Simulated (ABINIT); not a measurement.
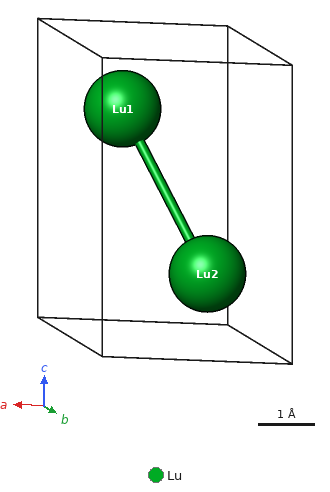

*The structure (ball-and-stick view of the cell of the calculation, seen at an oblique angle; atoms are numbered from 1 in the order of the input). An atom can appear more than once, as a periodic image.*

Near neighbours in the periodic cell (some may lie outside the picture): Lu has 12 Lu at 3.43 to 3.50 Å.

Positron calculation of Lu (part 1 of 2)

The run: positron calculation of Lu (P6₃/mmc, 2 atoms in the cell). Method and program: Kohn-Sham DFT of a periodic cell, LDA, JTH PAW LDA v2.0, no spin polarisation (ABINIT 10.8.3).

The structure derives from an entry of the Crystallography Open Database.

### The input
```
# Datasets
ndtset 2

# Pseudopotentials
pp_dirpath "./"
pseudos "Lu.LDA_PW-JTH.xml"

# Structure
acell 3*1.0 Angstrom
rprim
     3.5031000000     0.0000000000     0.0000000000
    -1.7515500000     3.0337735920     0.0000000000
     0.0000000000     0.0000000000     5.5509000000
ntypat 1
znucl 71
natom 2
typat 1 1
xred
            2/3            1/3            3/4
            1/3            2/3            1/4

# Plane-wave basis
ecut 17.0
pawecutdg 34.0

# Exchange and correlation
ixc 7

# SCF cycle
nstep 80

# Output
iomode 3
prteig 0
prtebands 0
prtwf 0

# Dataset 1: electrons
kptopt1 1
ngkpt1 6 6 4
nshiftk1 1
shiftk1 0.0 0.0 0.0
nband1 30
occopt1 3
tsmear1 0.1 eV
tolvrs1 1.0e-10
prtden1 1

# Dataset 2: positron in the electrons' density
positron2 1
ixcpositron2 11
getden2 1
kptopt2 0
nkpt2 1
kpt2 0.0 0.0 0.0
nband2 1
occopt2 2
occ2 1.0
posocc2 1.0
toldfe2 1.0e-7
nline2 10
nnsclo2 2
optforces2 0
optstress2 0
prtden2 0
```

Hardware: 1 thread of Arm Neoverse V1, 24 GiB of memory available, shared host.

Run as:
```bash
abinit run.abi > log 2>&1
```

### Output
```
.Version 10.8.3 of ABINIT
 DATASET    1 : space group P6_3/m m c (#194); Bravais hP (primitive hexag.)
================================================================================
 Values of the parameters that define the memory need for DATASET  1.
     intxc =       0    ionmov =       0      iscf =      17    lmnmax =      32
     lnmax =       8     mgfft =      40  mpssoang =       4    mqgrid =    3001
     natom =       2  nloc_mem =       2    nspden =       1   nspinor =       1
    nsppol =       1      nsym =      24    n1xccc =       1    ntypat =       1
    occopt =       3   xclevel =       1
       mpw =        1347          nfft =       29160          nkpt =          21
 PAW method is used; the additional fine FFT grid is defined by:
   mgfftf=        60    nfftf =     77760
================================================================================
================================================================================

 DATASET    2 : space group P6_3/m m c (#194); Bravais hP (primitive hexag.)
================================================================================
 Values of the parameters that define the memory need for DATASET  2.
     intxc =       0    ionmov =       0      iscf =      17    lmnmax =      32
     lnmax =       8     mgfft =      40  mpssoang =       4    mqgrid =    3001
     natom =       2  nloc_mem =       2    nspden =       1   nspinor =       1
    nsppol =       1      nsym =      24    n1xccc =       1    ntypat =       1
    occopt =       2   xclevel =       1
       mpw =         682          nfft =       29160          nkpt =           1
 PAW method is used; the additional fine FFT grid is defined by:
   mgfftf=        60    nfftf =     77760
================================================================================
================================================================================

--------------------------------------------------------------------------------
------------- Echo of variables that govern the present computation ------------
--------------------------------------------------------------------------------
 -outvars: echo values of preprocessed input variables --------
            acell      1.8897261259E+00  1.8897261259E+00  1.8897261259E+00 Bohr
              amu      1.74967000E+02
             ecut      1.70000000E+01 Hartree
           getden1          0
           getden2          1
              ixc           7
      ixcpositron1          1
      ixcpositron2         11
           jdtset        1    2
           kptopt1          1
           kptopt2          0
         kptrlatt        6    0    0      0    6    0      0    0    4
          kptrlen1     3.97193976E+01
          kptrlen2     3.00000000E+01
            natom           2
            nband1         30
            nband2          1
           ndtset           2
            ngfft          27      27      40
          ngfftdg          36      36      60
             nkpt1         21
             nkpt2          1
            nline1          4
            nline2         10
           nnsclo1          0
           nnsclo2          2
            nstep          80
             nsym          24
           ntypat           1
           occopt1          3
           occopt2          2
        optforces1          2
        optforces2          0
        optstress1          1
        optstress2          0
        pawecutdg      3.40000000E+01 Hartree
         positron1          0
         positron2          1
           prtden1          1
           prtden2          0
        prtebands           0
           prteig           0
            prtwf           0
            rprim      3.5031000000E+00  0.0000000000E+00  0.0000000000E+00
                      -1.7515500000E+00  3.0337735920E+00  0.0000000000E+00
                       0.0000000000E+00  0.0000000000E+00  5.5509000000E+00
           shiftk1     0.00000000E+00  0.00000000E+00  0.00000000E+00
           shiftk2     5.00000000E-01  5.00000000E-01  5.00000000E-01
          spgroup         194
           toldfe1     0.00000000E+00 Hartree
           toldfe2     1.00000000E-07 Hartree
           tolvrs1     1.00000000E-10
           tolvrs2     0.00000000E+00
           tsmear1     3.67493222E-03 Hartree
           tsmear2     1.00000000E-02 Hartree
            typat      1  1
           useylm           1
           xangst      1.7515500000E+00  1.0112578640E+00  4.1631750000E+00
                       1.3513591808E-17  2.0225157280E+00  1.3877250000E+00
            xcart      3.3099497958E+00  1.9110004056E+00  7.8672605642E+00
                       2.5536987494E-17  3.8220008113E+00  2.6224201881E+00
             xred      6.6666666667E-01  3.3333333333E-01  7.5000000000E-01
                       3.3333333333E-01  6.6666666667E-01  2.5000000000E-01
            znucl       71.00000

================================================================================

 chkinp: Checking input parameters for consistency, jdtset=   1.

 chkinp: Checking input parameters for consistency, jdtset=   2.

================================================================================
== DATASET  1 ==================================================================

--- !DatasetInfo
iteration_state: {dtset: 1, }
dimensions: {natom: 2, nkpt: 21, mband: 30, nsppol: 1, nspinor: 1, nspden: 1, mpw: 1347, }
cutoff_energies: {ecut:  17.0, pawecutdg:  34.0, }
electrons: {nelect:   5.00000000E+01, charge:   0.00000000E+00, occopt:   3.00000000E+00, tsmear:   3.67493222E-03, }
meta: {optdriver: 0, ionmov: 0, optcell: 0, iscf: 17, paral_kgb: 0, }
...

 Exchange-correlation functional for the present dataset will be:
  LDA: Perdew-Wang 92 LSD fit to Ceperley-Alder data - ixc=7
  J.P.Perdew and Y.Wang, PRB 45, 13244 (1992)

 Real(R)+Recip(G) space primitive vectors, cartesian coordinates (Bohr,Bohr^-1):
 R(1)=  6.6198996  0.0000000  0.0000000  G(1)=  0.1510597  0.0872144  0.0000000
 R(2)= -3.3099498  5.7330012  0.0000000  G(2)=  0.0000000  0.1744287  0.0000000
 R(3)=  0.0000000  0.0000000 10.4896808  G(3)=  0.0000000  0.0000000  0.0953318
 Unit cell volume ucvol=  3.9810324E+02 bohr^3
 Angles (23,13,12)=  9.00000000E+01  9.00000000E+01  1.20000000E+02 degrees

 Coarse grid specifications (used for wave-functions):

 getcut: wavevector=  0.0000  0.0000  0.0000  ngfft=  27  27  40
         ecut(hartree)=     17.000   => boxcut(ratio)=   2.05451

 Fine grid specifications (used for densities):

 getcut: wavevector=  0.0000  0.0000  0.0000  ngfft=  36  36  60
         ecut(hartree)=     34.000   => boxcut(ratio)=   2.07179

--- Pseudopotential description ------------------------------------------------
- pspini: atom type   1  psp file is ./Lu.LDA_PW-JTH.xml
 Pseudopotential format is: paw10
 basis_size (lnmax)=  8 (lmn_size= 32), orbitals=   0   0   1   1   2   2   3   3
 Spheres core radius: rc_sph= 2.50723334
 Shapefunction is SIN type: shapef(r)=[sin(pi*r/rshp)/(pi*r/rshp)]**2
 Radius for shape functions =  2.31030136
 Compensation charge density is not taken into account in XC energy/potential

   7.39609061E+03                                ecore*ucvol(ha*bohr**3)
--------------------------------------------------------------------------------

================================================================================

--- !BeginCycle
iteration_state: {dtset: 1, }
solver: {iscf: 17, nstep: 80, nline: 4, wfoptalg: 10, }
tolerances: {tolvrs: 1.00E-10, }
...

     iter   Etot(hartree)      deltaE(h)  residm     nres2
 ETOT  1  -549.56752760208    -5.496E+02 1.361E+01 9.098E+01
 ETOT  2  -556.15437130643    -6.587E+00 9.106E-01 2.240E+01
 ETOT  3  -556.26467821699    -1.103E-01 3.399E-01 1.256E+01
 ETOT  4  -556.25936337594     5.315E-03 2.240E-01 3.245E-01
 ETOT  5  -556.25785328063     1.510E-03 2.960E-02 6.563E-02
 ETOT  6  -556.25852452736    -6.712E-04 4.269E-02 1.516E-01
 ETOT  7  -556.25784952950     6.750E-04 1.408E-02 2.846E-03
 ETOT  8  -556.25753301758     3.165E-04 9.341E-03 9.461E-03
 ETOT  9  -556.25757367351    -4.066E-05 4.854E-03 5.140E-03
 ETOT 10  -556.25755676988     1.690E-05 2.757E-03 4.185E-04
 ETOT 11  -556.25755971557    -2.946E-06 2.250E-03 4.214E-05
 ETOT 12  -556.25755907320     6.424E-07 2.798E-03 2.712E-05
 ETOT 13  -556.25755882570     2.475E-07 8.387E-04 1.202E-06
 ETOT 14  -556.25755889346    -6.775E-08 2.642E-03 1.722E-06
 ETOT 15  -556.25755890087    -7.417E-09 1.249E-03 1.240E-06
 ETOT 16  -556.25755889230     8.577E-09 1.077E-03 5.335E-07
 ETOT 17  -556.25755888688     5.419E-09 3.570E-04 7.481E-09
 ETOT 18  -556.25755888741    -5.325E-10 8.769E-04 1.214E-09
 ETOT 19  -556.25755888744    -2.774E-11 3.761E-04 5.656E-10
 ETOT 20  -556.25755888744    -5.798E-12 8.965E-04 2.325E-11

 At SCF step   20       nres2   =  2.33E-11 < tolvrs=  1.00E-10 =>converged.

 Cartesian components of stress tensor (hartree/bohr^3)
  sigma(1 1)=  1.84664787E-04  sigma(3 2)=  0.00000000E+00
  sigma(2 2)=  1.84664787E-04  sigma(3 1)=  0.00000000E+00
  sigma(3 3)=  2.26509521E-04  sigma(2 1)=  0.00000000E+00

--- !ResultsGS
iteration_state: {dtset: 1, }
comment   : Summary of ground state results
lattice_vectors:
- [  6.6198996,   0.0000000,   0.0000000, ]
- [ -3.3099498,   5.7330012,   0.0000000, ]
- [  0.0000000,   0.0000000,  10.4896808, ]
lattice_lengths: [   6.61990,    6.61990,   10.48968, ]
lattice_angles: [ 90.000,  90.000, 120.000, ] # degrees, (23, 13, 12)
lattice_volume:   3.9810324E+02
convergence: {deltae: -5.798E-12, res2:  2.325E-11, residm:  8.965E-04, diffor: null, }
etotal    :  -5.56257559E+02
entropy   :   0.00000000E+00
fermie    :   2.11529186E-01
cartesian_stress_tensor: # hartree/bohr^3
- [  1.84664787E-04,   0.00000000E+00,   0.00000000E+00, ]
- [  0.00000000E+00,   1.84664787E-04,   0.00000000E+00, ]
- [  0.00000000E+00,   0.00000000E+00,   2.26509521E-04, ]
pressure_GPa:  -5.8434E+00
xred      :
- [  6.6667E-01,   3.3333E-01,   7.5000E-01, Lu]
- [  3.3333E-01,   6.6667E-01,   2.5000E-01, Lu]
cartesian_forces: # hartree/bohr
- [ -1.27109425E-30,   2.20159983E-30,  -0.00000000E+00, ]
- [  1.27109425E-30,  -2.20159983E-30,  -0.00000000E+00, ]
force_length_stats: {min:   2.54218850E-30, max:   2.54218850E-30, mean:   2.54218850E-30, }
...

 Integrated electronic density in atomic spheres:
 ------------------------------------------------
 Atom  Sphere_radius  Integrated_density
    1        2.50723         22.68890611
    2        2.50723         22.68890611

================================================================================

 ----iterations are completed or convergence reached----
```

Time and hardware: the ABINIT run behind this (2 atoms in its input) took 55 s on one thread of Arm Neoverse V1. The machine was shared, so the time is rough.
